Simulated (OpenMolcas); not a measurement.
Multiconfigurational calculation for Cr³⁺

- system: Cr³⁺, among 8 point charges of −1.6 e at 1.66 Å, cube (Oh), whose field is part of the energies.
- method: state-averaged CASSCF, active space 3 electrons in the shell 3d, basis ANO-RCC-VDZP, DKH2 scalar Hamiltonian, spin-orbit coupling by RASSI with atomic mean-field integrals (OpenMolcas)

**The program's output (extracts)**
```
--- SEWARD ---
Basis set label: CR.ANO-RCC...5S4P2D1F.

      Electronic valence basis set:
      ------------------
      Associated Effective Charge  24.000000 au
      Associated Actual Charge     24.000000 au
      Nuclear Model: Point charge

      Shell  nPrim  nBasis  Cartesian Spherical Contaminant
         s      21       5        X
         p      15       4        X
         d      10       2                 X
         f       6       1                 X
                  Relativistic Douglas-Kroll-Hess integrals:
                    - DKH order of Hamiltonian: 2
                    - DKH order of Properties : 0
                  Atomic mean-field integrals
--- RASSCF ---
Wave function specifications:
      -----------------------------

      Number of closed shell electrons          18
      Number of electrons in active shells       3
      Max number of holes in RAS1 space          0
      Max nr of electrons in RAS3 space          0
      Number of inactive orbitals                9
      Number of active orbitals                  5
      Number of secondary orbitals              20
      Spin quantum number                      1.5
      State symmetry                             1
Orbital specifications:
      -----------------------

      Symmetry species                           1   2
                                                ag  au
      Frozen orbitals                            0   0
      Inactive orbitals                          3   6
      Active orbitals                            5   0
      RAS1 orbitals                              0   0
      RAS2 orbitals                              5   0
      RAS3 orbitals                              0   0
      Secondary orbitals                         7  13
      Deleted orbitals                           0   0
      Number of basis functions                 15  19
      Number of CSFs                            10
      Number of root(s) required                10
      Iter CI   SX   CI       RASSCF       Energy    max ROT     max BLB   max BLB  Level Ln srch  Step   QN
          iter iter root      energy       change     param      element    value   shift minimum  type update
 Nr of preliminary CI iterations:   1
      Total energies have been shifted. Add                -1000.00 au
        1   1    7    0   -59.79119846    0.00E+00  -1.80E-01*   4  10 2 -3.86E-01*  0.46   0.00    SX    NO
        2   1    7    0   -59.98663084   -1.95E-01*  2.25E-02    5  11 2  1.46E-01*  0.69   0.00    SX    NO
        3   1    6    0   -59.99582928   -9.20E-03* -1.25E-02    7  14 1  1.28E-02*  0.65   0.00    SX    NO
        4   1    6    0   -59.99645472   -6.25E-04* -2.31E-03    5  11 2  8.78E-03*  0.67   0.00    SX    NO
        5   1    5    0   -59.99651621   -6.15E-05*  1.84E-03    4  11 1  1.26E-03*  0.66   1.36    QN   YES
        6   1    4    0   -59.99652430   -8.09E-06*  7.09E-05    6   9 2 -1.10E-04*  0.67   0.99    QN   YES
        7   1    4    0   -59.99652432   -2.20E-08* -3.10E-05    6  12 2 -3.58E-05   0.67   1.31    QN   YES
        8   1    3    0   -59.99652432   -2.51E-09   3.32E-06    3  10 1 -6.65E-06   0.67   1.08    QN   YES
      Convergence after  8 iterations
        9   1    3    0   -59.99652432   -4.68E-11   3.32E-06    6   9 2  1.57E-06   0.67   1.08    QN   YES
      Natural orbitals and occupation numbers for root  1
      sym 1:   0.931356   0.068644   1.000000   0.068644   0.931356
      Natural orbitals and occupation numbers for root  2
      sym 1:   0.073836   0.073836   0.926164   0.926164   1.000000
      Natural orbitals and occupation numbers for root  3
      sym 1:   0.052734   0.947266   1.000000   0.052734   0.947266
::    RASSCF root number  1 Total energy:  -1060.04658600
::    RASSCF root number  2 Total energy:  -1060.04658600
::    RASSCF root number  3 Total energy:  -1060.04658600
::    RASSCF root number  4 Total energy:  -1060.01176037
::    RASSCF root number  5 Total energy:  -1060.01176037
::    RASSCF root number  6 Total energy:  -1060.01176037
::    RASSCF root number  7 Total energy:  -1059.96897611
::    RASSCF root number  8 Total energy:  -1059.94040934
::    RASSCF root number  9 Total energy:  -1059.94040934
::    RASSCF root number 10 Total energy:  -1059.94040934
--- RASSCF ---
Wave function specifications:
      -----------------------------

      Number of closed shell electrons          18
      Number of electrons in active shells       3
      Max number of holes in RAS1 space          0
      Max nr of electrons in RAS3 space          0
      Number of inactive orbitals                9
      Number of active orbitals                  5
      Number of secondary orbitals              20
      Spin quantum number                      0.5
      State symmetry                             1
Orbital specifications:
      -----------------------

      Symmetry species                           1   2
                                                ag  au
      Frozen orbitals                            0   0
      Inactive orbitals                          3   6
      Active orbitals                            5   0
      RAS1 orbitals                              0   0
      RAS2 orbitals                              5   0
      RAS3 orbitals                              0   0
      Secondary orbitals                         7  13
      Deleted orbitals                           0   0
      Number of basis functions                 15  19
      Number of CSFs                            40
      Number of root(s) required                40
      Iter CI   SX   CI       RASSCF       Energy    max ROT     max BLB   max BLB  Level Ln srch  Step   QN
          iter iter root      energy       change     param      element    value   shift minimum  type update
 Nr of preliminary CI iterations:   1
      Total energies have been shifted. Add                -1000.00 au
        1   1    3    0   -59.88389763    0.00E+00   1.24E-02    4  11 1 -1.26E-02*  0.66   0.00    SX    NO
        2   1    6    0   -59.88499601   -1.10E-03* -1.73E-03    6  10 2 -1.23E-02*  0.64   0.00    SX    NO
        3   1    5    0   -59.88510668   -1.11E-04* -1.08E-03    3  10 1 -1.92E-03*  0.64   0.00    SX    NO
        4   1    5    0   -59.88511998   -1.33E-05* -2.73E-04    6  10 2 -1.14E-03*  0.64   0.00    SX    NO
        5   1    5    0   -59.88512168   -1.71E-06* -1.49E-04    3  10 1 -3.19E-04*  0.64   1.55    LS   YES
        6   1    4    0   -59.88512192   -2.43E-07*  4.67E-05    6  10 2  1.52E-04*  0.64   1.00    QN   YES
        7   1    4    0   -59.88512194   -1.56E-08* -8.85E-06    6  10 2 -1.80E-05   0.64   0.87    QN   YES
        8   1    3    0   -59.88512194   -6.65E-10  -2.33E-06    6   7 2  3.58E-06   0.64   1.16    QN   YES
      Convergence after  8 iterations
        9   1    3    0   -59.88512194   -3.89E-11  -2.33E-06    6  10 2  7.29E-07   0.64   1.16    QN   YES
      Natural orbitals and occupation numbers for root  1
      sym 1:   0.021791   0.049062   1.885680   0.991164   0.052303
      Natural orbitals and occupation numbers for root  2
      sym 1:   0.060313   0.033042   1.885680   0.991164   0.029801
      Natural orbitals and occupation numbers for root  3
      sym 1:   0.111638   0.112590   0.309256   1.569623   0.896893
::    RASSCF root number  1 Total energy:  -1059.99599430
::    RASSCF root number  2 Total energy:  -1059.99599430
::    RASSCF root number  3 Total energy:  -1059.96474609
::    RASSCF root number  4 Total energy:  -1059.96474609
::    RASSCF root number  5 Total energy:  -1059.96474609
::    RASSCF root number  6 Total energy:  -1059.96252065
::    RASSCF root number  7 Total energy:  -1059.96252065
::    RASSCF root number  8 Total energy:  -1059.96252065
::    RASSCF root number  9 Total energy:  -1059.93975013
::    RASSCF root number 10 Total energy:  -1059.93975013
::    RASSCF root number 11 Total energy:  -1059.93975013
::    RASSCF root number 12 Total energy:  -1059.93102493
::    RASSCF root number 13 Total energy:  -1059.92259406
::    RASSCF root number 14 Total energy:  -1059.92259406
::    RASSCF root number 15 Total energy:  -1059.92259406
::    RASSCF root number 16 Total energy:  -1059.91228773
::    RASSCF root number 17 Total energy:  -1059.91228773
::    RASSCF root number 18 Total energy:  -1059.91228773
::    RASSCF root number 19 Total energy:  -1059.90164461
::    RASSCF root number 20 Total energy:  -1059.90164461
::    RASSCF root number 21 Total energy:  -1059.88695001
::    RASSCF root number 22 Total energy:  -1059.88695001
::    RASSCF root number 23 Total energy:  -1059.88695001
::    RASSCF root number 24 Total energy:  -1059.88208219
::    RASSCF root number 25 Total energy:  -1059.88208219
::    RASSCF root number 26 Total energy:  -1059.88208219
::    RASSCF root number 27 Total energy:  -1059.87713158
::    RASSCF root number 28 Total energy:  -1059.87713158
::    RASSCF root number 29 Total energy:  -1059.84679256
::    RASSCF root number 30 Total energy:  -1059.84679256
--- RASSI ---
SPIN-FREE ENERGIES:
  (Shifted by EMIN (a.u.) =      -1060.0465860030)

 SF State       Relative EMIN(au)   Rel lowest level(eV)    D:o, cm**(-1)      L_eff

     1             0.0000000000        0.0000000000              0.0000         3.0
     2             0.0000000000        0.0000000000              0.0000         3.0
     3             0.0000000000        0.0000000000              0.0000         3.0
     4             0.0348256339        0.9476537764           7643.3432         3.0
     5             0.0348256339        0.9476537764           7643.3432         3.0
     6             0.0348256339        0.9476537764           7643.3432         3.0
    11             0.0505916981        1.3766702377          11103.5943         3.9
    12             0.0505916981        1.3766702377          11103.5943         3.9
     7             0.0776098977        2.1118729017          17033.4037         3.0
    13             0.0818399140        2.2269775109          17961.7850         3.8
    14             0.0818399140        2.2269775109          17961.7850         3.8
    15             0.0818399140        2.2269775109          17961.7850         3.8
    16             0.0840653554        2.2875348544          18450.2129         4.4
    17             0.0840653554        2.2875348544          18450.2129         4.4
    18             0.0840653554        2.2875348544          18450.2129         4.4
    10             0.1061766611        2.8892141351          23303.0836         1.1
     9             0.1061766611        2.8892141351          23303.0836         1.1
     8             0.1061766611        2.8892141351          23303.0836         1.1
    19             0.1068358709        2.9071521467          23447.7634         2.8
    20             0.1068358709        2.9071521467          23447.7634         2.8
    21             0.1068358709        2.9071521467          23447.7634         2.8
    22             0.1155610688        3.1445768776          25362.7230         4.0
    23             0.1239919404        3.3739925810          27213.0854         4.4
    24             0.1239919404        3.3739925810          27213.0854         4.4
    25             0.1239919404        3.3739925810          27213.0854         4.4
    26             0.1342982740        3.6544422071          29475.0642         4.6
    27             0.1342982740        3.6544422071          29475.0642         4.6
    28             0.1342982740        3.6544422071          29475.0642         4.6
    29             0.1449413912        3.9440561795          31810.9584         4.1
    30             0.1449413912        3.9440561795          31810.9584         4.1
    31             0.1596359896        4.3439165714          35036.0500         3.2
    32             0.1596359896        4.3439165714          35036.0500         3.2
    33             0.1596359896        4.3439165714          35036.0500         3.2
    34             0.1645038173        4.4763769111          36104.4147         4.2
    35             0.1645038173        4.4763769111          36104.4147         4.2
    36             0.1645038173        4.4763769111          36104.4147         4.2
    37             0.1694544240        4.6110897820          37190.9472         3.5
    38             0.1694544240        4.6110897820          37190.9472         3.5
    39             0.1997934433        5.4366565542          43849.5923         2.9
    40             0.1997934433        5.4366565542          43849.5923         2.9
Eigenvalues of complex Hamiltonian:
   -----------------------------------
  (Shifted by EMIN (a.u.) =      -1060.0465860030)

 SO State       Relative EMIN(au)   Rel lowest level(eV)    D:o, cm**(-1)     J-value

     1            -0.0011314547        0.0000000000              0.0000         2.1
     2            -0.0011314547        0.0000000000              0.0000         2.2
     3            -0.0011314547        0.0000000000              0.0000         2.2
     4            -0.0011314547        0.0000000000              0.0000         2.2
     5            -0.0010123166        0.0032419120             26.1478         2.3
     6            -0.0010123166        0.0032419120             26.1478         2.3
     7             0.0005727147        0.0463728105            374.0219         3.0
     8             0.0005727147        0.0463728105            374.0219         2.6
     9             0.0005727147        0.0463728105            374.0219         3.0
    10             0.0005727147        0.0463728105            374.0219         3.3
    11             0.0015828209        0.0738592012            595.7146         3.4
    12             0.0015828209        0.0738592012            595.7146         3.4
    13             0.0342246233        0.9620878931           7759.7622         2.5
    14             0.0342246233        0.9620878931           7759.7622         2.5
    15             0.0344900666        0.9693109727           7818.0202         2.7
    16             0.0344900666        0.9693109727           7818.0202         2.7
    17             0.0344900666        0.9693109727           7818.0202         2.6
    18             0.0344900666        0.9693109727           7818.0202         2.6
    19             0.0351604437        0.9875528634           7965.1510         2.9
    20             0.0351604437        0.9875528634           7965.1510         2.9
    21             0.0352141762        0.9890149991           7976.9439         2.7
    22             0.0352141762        0.9890149991           7976.9439         3.2
    23             0.0352141762        0.9890149991           7976.9439         2.7
    24             0.0352141762        0.9890149991           7976.9439         3.3
    25             0.0505654469        1.4067443577          11346.1584         3.0
    26             0.0505654469        1.4067443577          11346.1584         3.0
    27             0.0505654469        1.4067443577          11346.1584         3.3
    28             0.0505654469        1.4067443577          11346.1584         3.3
    29             0.0775348567        2.1406193832          17265.2597         2.7
    30             0.0775348567        2.1406193832          17265.2597         3.0
    31             0.0775348567        2.1406193832          17265.2597         3.0
    32             0.0775348567        2.1406193832          17265.2597         2.7
    33             0.0811733570        2.2396280194          18063.8182         2.8
    34             0.0811733570        2.2396280194          18063.8182         2.8
    35             0.0821014469        2.2648826339          18267.5104         3.3
    36             0.0821014469        2.2648826339          18267.5104         3.3
    37             0.0821014469        2.2648826340          18267.5104         3.2
    38             0.0821014469        2.2648826340          18267.5104         3.2
    39             0.0833311084        2.2983434284          18537.3899         3.6
    40             0.0833311084        2.2983434284          18537.3899         3.6
    41             0.0846181565        2.3333657892          18819.8643         3.5
Weights of the five most important spin-orbit-free states for each spin-orbit state.

 SO State  Total energy (au)           Spin-free states, spin, and weights
 -------------------------------------------------------------------------------------------------------
    1        -0.001131       3 1.5  0.5177    2 1.5  0.2975    1 1.5  0.1814    5 1.5  0.0009    4 1.5  0.0008
    2        -0.001131       2 1.5  0.4895    3 1.5  0.3307    1 1.5  0.1765    5 1.5  0.0009    6 1.5  0.0009
    3        -0.001131       1 1.5  0.5321    3 1.5  0.2885    2 1.5  0.1760    4 1.5  0.0010    6 1.5  0.0010
    4        -0.001131       1 1.5  0.4388    2 1.5  0.3659    3 1.5  0.1919    5 1.5  0.0011    4 1.5  0.0008
    5        -0.001012       1 1.5  0.3332    2 1.5  0.3332    3 1.5  0.3332    5 1.5  0.0001    4 1.5  0.0001
    6        -0.001012       1 1.5  0.3332    2 1.5  0.3332    3 1.5  0.3332    6 1.5  0.0001    5 1.5  0.0001
    7         0.000573       3 1.5  0.5767    1 1.5  0.3027    2 1.5  0.1189    4 1.5  0.0005    5 1.5  0.0005
    8         0.000573       2 1.5  0.4561    3 1.5  0.4443    1 1.5  0.0978    5 1.5  0.0005    4 1.5  0.0005
    9         0.000573       2 1.5  0.5444    1 1.5  0.3357    3 1.5  0.1181    6 1.5  0.0005    5 1.5  0.0005
   10         0.000573       1 1.5  0.5947    2 1.5  0.2116    3 1.5  0.1920    6 1.5  0.0005    4 1.5  0.0005
   11         0.001583       1 1.5  0.3331    2 1.5  0.3331    3 1.5  0.3331   22 0.5  0.0002    5 1.5  0.0002
   12         0.001583       3 1.5  0.3331    2 1.5  0.3331    1 1.5  0.3331   22 0.5  0.0002    4 1.5  0.0002
```

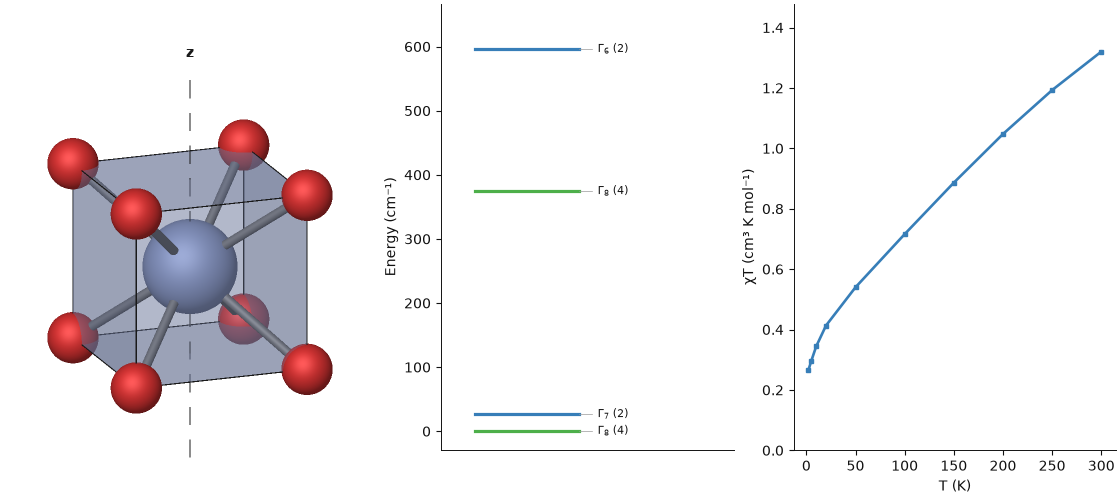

**Figure 1.** Cr³⁺ (3d³) among 8 point charges of −1.6 e at 1.66 Å, arranged as: cube (Oh), with its levels and susceptibility. Labels give the representation in O, Td, D4 or D3 as the site allows (double group for half-integer spin) where it could be assigned and, in brackets, the degeneracy; spin-free states, where drawn, share the zero of the spin-orbit levels. Powder susceptibility by Van Vleck's formula. The ground level is Γ₈, 4-fold degenerate, 100 % from states of spin multiplicity 4. The next level lies at 26 cm⁻¹ (Γ₇). χT is 0.265 cm³ K mol⁻¹ at 2 K and 1.32 at 300 K, an effective moment of 3.25 μB.

**The input**
```
&GATEWAY
Coord
1

Cr 0.0 0.0 0.0
Basis=ANO-RCC-VDZP
Group=XYZ
NoMove
AngMom=0.0 0.0 0.0
AMFI
XField
4 Angstrom 0
0.958401 0.958401 0.958401 -1.600000
0.958401 0.958401 -0.958401 -1.600000
0.958401 -0.958401 0.958401 -1.600000
0.958401 -0.958401 -0.958401 -1.600000
&SEWARD
&RASSCF
FileOrb=start.orb
Symmetry=1
Spin=4
nActEl=3 0 0
Inactive=3 6
Ras2=5 0
CIRoot=10 10 1
SDav=10
CIMx=300
Iter=120 100
PrWF=0.3
OrbListing=Nothing
MaxOrb=0
>>> COPY $Project.JobIph JOB001
&RASSCF
FileOrb=start.orb
Symmetry=1
Spin=2
nActEl=3 0 0
Inactive=3 6
Ras2=5 0
CIRoot=40 40 1
SDav=40
CIMx=300
Iter=120 100
PrWF=0.3
OrbListing=Nothing
MaxOrb=0
>>> COPY $Project.JobIph JOB002
&RASSI
NrOfJobIphs=2 10 40
1 2 3 4 5 6 7 8 9 10
1 2 3 4 5 6 7 8 9 10 11 12 13 14 15 16 17 18 19 20 21 22 23 24 25 26 27
28 29 30 31 32 33 34 35 36 37 38 39 40
IphNames
JOB001
JOB002
EJob
SpinOrbit
DIPRint=1.0
SOCoupling=1000.0
Subsets=2
Property=9
'ANGMOM' 1 'ANGMOM' 2 'ANGMOM' 3 'MLTPL  1' 1 'MLTPL  1' 2 'MLTPL  1' 3
'AMFI' 1 'AMFI' 2 'AMFI' 3
SOProperty=3
'ANGMOM' 1 'ANGMOM' 2 'ANGMOM' 3
```

The file start.orb holds starting orbitals from an earlier step. A driver script formed the levels outside the program, from RASSI's spin-orbit matrix and the active-space energies, averaged over the components of each term or state.

Run as:
```bash
OMP_NUM_THREADS=1 MOLCAS_MEM=1689 MOLCAS_PROJECT=a pymolcas a.inp > a.log  # once for each step of the input, in one work folder
```

**Results in brief**

- outcome: converged
- energy of the lowest spin-free term: −1060.04659 hartree
- energy of the lowest spin-orbit level: −1060.04772 hartree
- largest spread among components of a term: 0.0 cm⁻¹
- hardware: 1 CPU thread, shared host
- wall time: 9.4 s

**Remarks**

Without dynamic correlation the splittings between terms come out too large, often by 20 to 50 %. Caveats: point charges lack covalency, field too small at true ligand charges.
